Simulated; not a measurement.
# GaH₂ (doublet): RPA-PBE over a scan of the distance Ga1–H2, aug-cc-pVDZ

Aim: run GaH₂ (doublet) with these functionals over a scan of the distance Ga1–H2, and hold them against the top wave-function level at the same points.

Computed with an electronic-structure code, Gaussian basis. Level: aug-cc-pVDZ, all electrons in the functionals, frozen cores in the correlation of double hybrids and RPA.

Plan: RPA-PBE, at 1.303 Å; 1.457 Å; 1.593 Å; 1.769 Å; 1.904 Å; 2.204 Å; 2.605 Å; 3.014 Å; 3.504 Å; 4.378 Å; 5.308 Å.

17 further runs of the same task are left out: 5 for a known fault of the program, 10 that didn't finish, 2 set aside as unsound or not needed.

**1. The system**

The geometry derives from a PBE0/def2-TZVP stationary point (not a proven minimum). One bond is set to the value named and the two fragments are kept rigid. No spin-orbit coupling is included. The filled d shell of Ga may be among the frozen orbitals whatever the setting's name suggests; the logs give the count.

3 atoms, charge 0, spin multiplicity 2.

Atoms are counted from 1 here; the program's logs count them from 0.

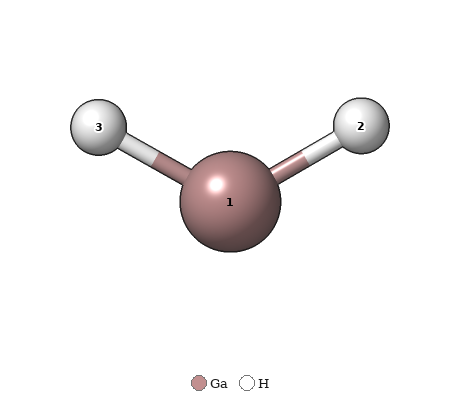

The structure; gallium pink, hydrogen white; atoms are numbered from 1 in the order of the file.

No dispersion term is added.

The geometry shown and the zero of energy belong to the point 1.593 Å. The yardstick, FCI, and other wave-function levels (R restricted, U unrestricted, valence and pair active spaces) come from earlier runs.

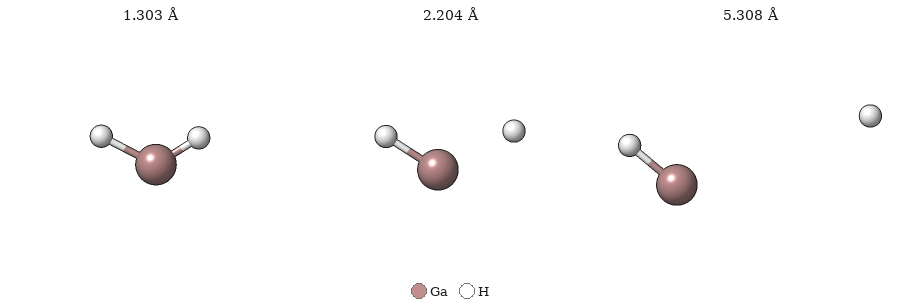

Three points of the scan; sticks are drawn by distance.

**2. RPA-PBE, 1.303 Å**

Contents of in.yaml:

```yaml
crystal:
  periodic: [false, false, false]
  atoms:
    - {symbol: Ga, position_ang: [0.000000, -0.020204, -0.003541]}
    - {symbol: H, position_ang: [0.000000, 0.626712, -1.134607]}
    - {symbol: H, position_ang: [0.000000, 0.770870, 1.379571]}
basis:
  gaussian: {orbitals: aug-cc-pVDZ}
magnetization: {spin_polarized: true, initial_magnetization: 1}
hamiltonian: {xc: {name: PBE}}
correlation: {method: rpa, electrons: outside_noble_gas}
```

The run is started by

```console
$ dft run in.yaml --threads 1 --pin off --events-out ev --progress --plain --max-ram 2393MiB
```

Log:

```text
Functional definition: PBE
  name "PBE"
  cite "Perdew, Burke & Ernzerhof, Phys. Rev. Lett. 77, 3865 (1996) doi:10.1103/PhysRevLett.77.3865"
  parent pbe
  parameter kappa = 0.804
  parameter beta = 0.06672455060314922
  exchange = pbe_x(kappa = kappa, mu = beta*pi^2/3)
  correlation = pbe_c(beta = beta)
576 factors; integrals over basis functions are off by at most 4.5e-4 eV
mean field evaluation 1: about -52397.7176 eV, gradient 1.3e1 eV
mean field evaluation 2: about -52397.7139 eV, gradient 1.3e1 eV
mean field evaluation 4: about -52398.8454 eV, gradient 1.5e0 eV
mean field evaluation 8: about -52398.8629 eV, gradient 1.0e-2 eV
mean field evaluation 16: about -52398.8629 eV, gradient 2.3e-6 eV
mean field -52398.86294368 eV, -1925.6226959554 hartree, gradient 2.3e-6 eV, S^2 0.751107; 1 other end points of the search recorded, 0 dependent functions left out
14 core orbitals not correlated: weight in the atoms' cores, before any rotation towards them, 0.988 or more for the frozen orbitals, at most 0.007 for the correlated occupied ones
reference -52362.15113882 eV, -1924.2735620108 hartree; 3, 2 occupied and 37, 38 virtual orbitals, 576 factors
Total energy: -52366.07078009 eV, -1924.4176061705 hartree
```

Wall time 1.2 s (1 thread of AMD EPYC 9R45, shared host).

From the report: ⟨S²⟩ of the determinant 0.751 (pure doublet: 0.75).

**3. RPA-PBE, 1.457 Å**

Contents of in.yaml:

```yaml
crystal:
  periodic: [false, false, false]
  atoms:
    - {symbol: Ga, position_ang: [0.000000, -0.021278, -0.001663]}
    - {symbol: H, position_ang: [0.000000, 0.702095, -1.266408]}
    - {symbol: H, position_ang: [0.000000, 0.769796, 1.381449]}
basis:
  gaussian: {orbitals: aug-cc-pVDZ}
magnetization: {spin_polarized: true, initial_magnetization: 1}
hamiltonian: {xc: {name: PBE}}
correlation: {method: rpa, electrons: outside_noble_gas}
```

Launched as before.

Log:

```text
Functional definition: PBE
  name "PBE"
  cite "Perdew, Burke & Ernzerhof, Phys. Rev. Lett. 77, 3865 (1996) doi:10.1103/PhysRevLett.77.3865"
  parent pbe
  parameter kappa = 0.804
  parameter beta = 0.06672455060314922
  exchange = pbe_x(kappa = kappa, mu = beta*pi^2/3)
  correlation = pbe_c(beta = beta)
576 factors; integrals over basis functions are off by at most 4.9e-4 eV
mean field evaluation 1: about -52398.4583 eV, gradient 1.2e1 eV
mean field evaluation 2: about -52398.4552 eV, gradient 1.2e1 eV
mean field evaluation 4: about -52399.5408 eV, gradient 1.4e0 eV
mean field evaluation 8: about -52399.5569 eV, gradient 1.6e-2 eV
mean field evaluation 16: about -52399.5569 eV, gradient 1.6e-6 eV
mean field -52399.55694012 eV, -1925.6481998541 hartree, gradient 1.6e-6 eV, S^2 0.751189; 1 other end points of the search recorded, 0 dependent functions left out
14 core orbitals not correlated: weight in the atoms' cores, before any rotation towards them, 0.994 or more for the frozen orbitals, at most 0.004 for the correlated occupied ones
reference -52362.84316744 eV, -1924.2989935935 hartree; 3, 2 occupied and 37, 38 virtual orbitals, 576 factors
Total energy: -52366.81913087 eV, -1924.4451075547 hartree
```

It took 1.2 s on 1 thread of AMD EPYC 9R45, shared host.

From the report: ⟨S²⟩ of the determinant 0.751 (pure doublet: 0.75).

**4. RPA-PBE, 1.593 Å**

Contents of in.yaml:

```yaml
crystal:
  periodic: [false, false, false]
  atoms:
    - {symbol: Ga, position_ang: [0.000000, -0.022229, 0.000000]}
    - {symbol: H, position_ang: [0.000000, 0.768845, -1.383112]}
    - {symbol: H, position_ang: [0.000000, 0.768845, 1.383112]}
basis:
  gaussian: {orbitals: aug-cc-pVDZ}
magnetization: {spin_polarized: true, initial_magnetization: 1}
hamiltonian: {xc: {name: PBE}}
correlation: {method: rpa, electrons: outside_noble_gas}
```

Same command.

Log:

```text
Functional definition: PBE
  name "PBE"
  cite "Perdew, Burke & Ernzerhof, Phys. Rev. Lett. 77, 3865 (1996) doi:10.1103/PhysRevLett.77.3865"
  parent pbe
  parameter kappa = 0.804
  parameter beta = 0.06672455060314922
  exchange = pbe_x(kappa = kappa, mu = beta*pi^2/3)
  correlation = pbe_c(beta = beta)
576 factors; integrals over basis functions are off by at most 4.2e-4 eV
mean field evaluation 1: about -52398.6351 eV, gradient 1.2e1 eV
mean field evaluation 2: about -52398.6341 eV, gradient 1.2e1 eV
mean field evaluation 4: about -52399.7066 eV, gradient 1.4e0 eV
mean field evaluation 8: about -52399.7226 eV, gradient 3.6e-3 eV
mean field evaluation 16: about -52397.9913 eV, gradient 2.8e0 eV
mean field -52399.72258092 eV, -1925.6542870410 hartree, gradient 3.4e-6 eV, S^2 0.751352; 1 other end points of the search recorded, 0 dependent functions left out
14 core orbitals not correlated: weight in the atoms' cores, before any rotation towards them, 0.995 or more for the frozen orbitals, at most 0.003 for the correlated occupied ones
reference -52362.96718465 eV, -1924.3035511421 hartree; 3, 2 occupied and 37, 38 virtual orbitals, 576 factors
Total energy: -52367.01088173 eV, -1924.4521542687 hartree
```

Wall time 1.2 s (1 thread of AMD EPYC 9R45, shared host).

From the report: ⟨S²⟩ of the determinant 0.751 (pure doublet: 0.75).

**5. RPA-PBE, 1.769 Å**

Contents of in.yaml:

```yaml
crystal:
  periodic: [false, false, false]
  atoms:
    - {symbol: Ga, position_ang: [0.000000, -0.023455, 0.002142]}
    - {symbol: H, position_ang: [0.000000, 0.854821, -1.533433]}
    - {symbol: H, position_ang: [0.000000, 0.767619, 1.385254]}
basis:
  gaussian: {orbitals: aug-cc-pVDZ}
magnetization: {spin_polarized: true, initial_magnetization: 1}
hamiltonian: {xc: {name: PBE}}
correlation: {method: rpa, electrons: outside_noble_gas}
```

Same command.

Log:

```text
Functional definition: PBE
  name "PBE"
  cite "Perdew, Burke & Ernzerhof, Phys. Rev. Lett. 77, 3865 (1996) doi:10.1103/PhysRevLett.77.3865"
  parent pbe
  parameter kappa = 0.804
  parameter beta = 0.06672455060314922
  exchange = pbe_x(kappa = kappa, mu = beta*pi^2/3)
  correlation = pbe_c(beta = beta)
576 factors; integrals over basis functions are off by at most 4.8e-4 eV
mean field evaluation 1: about -52398.5054 eV, gradient 1.2e1 eV
mean field evaluation 2: about -52398.5039 eV, gradient 1.2e1 eV
mean field evaluation 4: about -52399.5871 eV, gradient 1.6e0 eV
mean field evaluation 8: about -52399.6142 eV, gradient 2.8e-2 eV
mean field evaluation 16: about -52399.6142 eV, gradient 1.9e-6 eV
mean field -52399.61417375 eV, -1925.6503031513 hartree, gradient 1.9e-6 eV, S^2 0.751838; 1 other end points of the search recorded, 0 dependent functions left out
14 core orbitals not correlated: weight in the atoms' cores, before any rotation towards them, 0.996 or more for the frozen orbitals, at most 0.002 for the correlated occupied ones
reference -52362.77027608 eV, -1924.2963148854 hartree; 3, 2 occupied and 37, 38 virtual orbitals, 576 factors
Total energy: -52366.91885565 eV, -1924.4487723727 hartree
```

It took 1.2 s on 1 thread of AMD EPYC 9R45, shared host.

From the report: ⟨S²⟩ of the determinant 0.752 (pure doublet: 0.75).

From 1.593 Å: +8.9 kJ/mol.

**6. RPA-PBE, 1.904 Å**

Contents of in.yaml:

```yaml
crystal:
  periodic: [false, false, false]
  atoms:
    - {symbol: Ga, position_ang: [0.000000, -0.024396, 0.003789]}
    - {symbol: H, position_ang: [0.000000, 0.920905, -1.648973]}
    - {symbol: H, position_ang: [0.000000, 0.766678, 1.386901]}
basis:
  gaussian: {orbitals: aug-cc-pVDZ}
magnetization: {spin_polarized: true, initial_magnetization: 1}
hamiltonian: {xc: {name: PBE}}
correlation: {method: rpa, electrons: outside_noble_gas}
```

Launched as before.

Log:

```text
Functional definition: PBE
  name "PBE"
  cite "Perdew, Burke & Ernzerhof, Phys. Rev. Lett. 77, 3865 (1996) doi:10.1103/PhysRevLett.77.3865"
  parent pbe
  parameter kappa = 0.804
  parameter beta = 0.06672455060314922
  exchange = pbe_x(kappa = kappa, mu = beta*pi^2/3)
  correlation = pbe_c(beta = beta)
576 factors; integrals over basis functions are off by at most 4.8e-4 eV
mean field evaluation 1: about -52398.2587 eV, gradient 1.2e1 eV
mean field evaluation 2: about -52398.2582 eV, gradient 1.2e1 eV
mean field evaluation 4: about -52399.3444 eV, gradient 2.3e0 eV
mean field evaluation 8: about -52399.4090 eV, gradient 3.2e-2 eV
mean field evaluation 16: about -52399.4090 eV, gradient 5.2e-6 eV
mean field -52399.40903960 eV, -1925.6427646102 hartree, gradient 5.3e-6 eV, S^2 0.752708; 1 other end points of the search recorded, 0 dependent functions left out
14 core orbitals not correlated: weight in the atoms' cores, before any rotation towards them, 0.996 or more for the frozen orbitals, at most 0.002 for the correlated occupied ones
reference -52362.48123125 eV, -1924.2856926839 hartree; 3, 2 occupied and 37, 38 virtual orbitals, 576 factors
Total energy: -52366.71672414 eV, -1924.4413441766 hartree
```

Wall time 1.3 s (1 thread of AMD EPYC 9R45, shared host).

From the report: ⟨S²⟩ of the determinant 0.753 (pure doublet: 0.75).

From 1.593 Å: +28.4 kJ/mol.

**7. RPA-PBE, 2.204 Å**

Contents of in.yaml:

```yaml
crystal:
  periodic: [false, false, false]
  atoms:
    - {symbol: Ga, position_ang: [0.000000, -0.026489, 0.007447]}
    - {symbol: H, position_ang: [0.000000, 1.067756, -1.905729]}
    - {symbol: H, position_ang: [0.000000, 0.764585, 1.390559]}
basis:
  gaussian: {orbitals: aug-cc-pVDZ}
magnetization: {spin_polarized: true, initial_magnetization: 1}
hamiltonian: {xc: {name: PBE}}
correlation: {method: rpa, electrons: outside_noble_gas}
```

Launched as before.

Log:

```text
Functional definition: PBE
  name "PBE"
  cite "Perdew, Burke & Ernzerhof, Phys. Rev. Lett. 77, 3865 (1996) doi:10.1103/PhysRevLett.77.3865"
  parent pbe
  parameter kappa = 0.804
  parameter beta = 0.06672455060314922
  exchange = pbe_x(kappa = kappa, mu = beta*pi^2/3)
  correlation = pbe_c(beta = beta)
576 factors; integrals over basis functions are off by at most 5.0e-4 eV
mean field evaluation 1: about -52397.5560 eV, gradient 1.2e1 eV
mean field evaluation 2: about -52397.5538 eV, gradient 1.2e1 eV
mean field evaluation 4: about -52398.5043 eV, gradient 4.9e0 eV
mean field evaluation 8: about -52398.8501 eV, gradient 8.0e-2 eV
mean field evaluation 16: about -52398.8503 eV, gradient 2.1e-5 eV
mean field -52398.85025746 eV, -1925.6222297452 hartree, gradient 3.3e-6 eV, S^2 0.759293; 0 other end points of the search recorded, 0 dependent functions left out
14 core orbitals not correlated: weight in the atoms' cores, before any rotation towards them, 0.996 or more for the frozen orbitals, at most 0.002 for the correlated occupied ones
reference -52361.74480680 eV, -1924.2586295846 hartree; 3, 2 occupied and 37, 38 virtual orbitals, 576 factors
Total energy: -52366.15124605 eV, -1924.4205632401 hartree
```

It took 1.1 s on 1 thread of AMD EPYC 9R45, shared host.

From the report: ⟨S²⟩ of the determinant 0.759 (pure doublet: 0.75).

From 1.593 Å: +82.9 kJ/mol.

(Continued in part 2 of 2.)
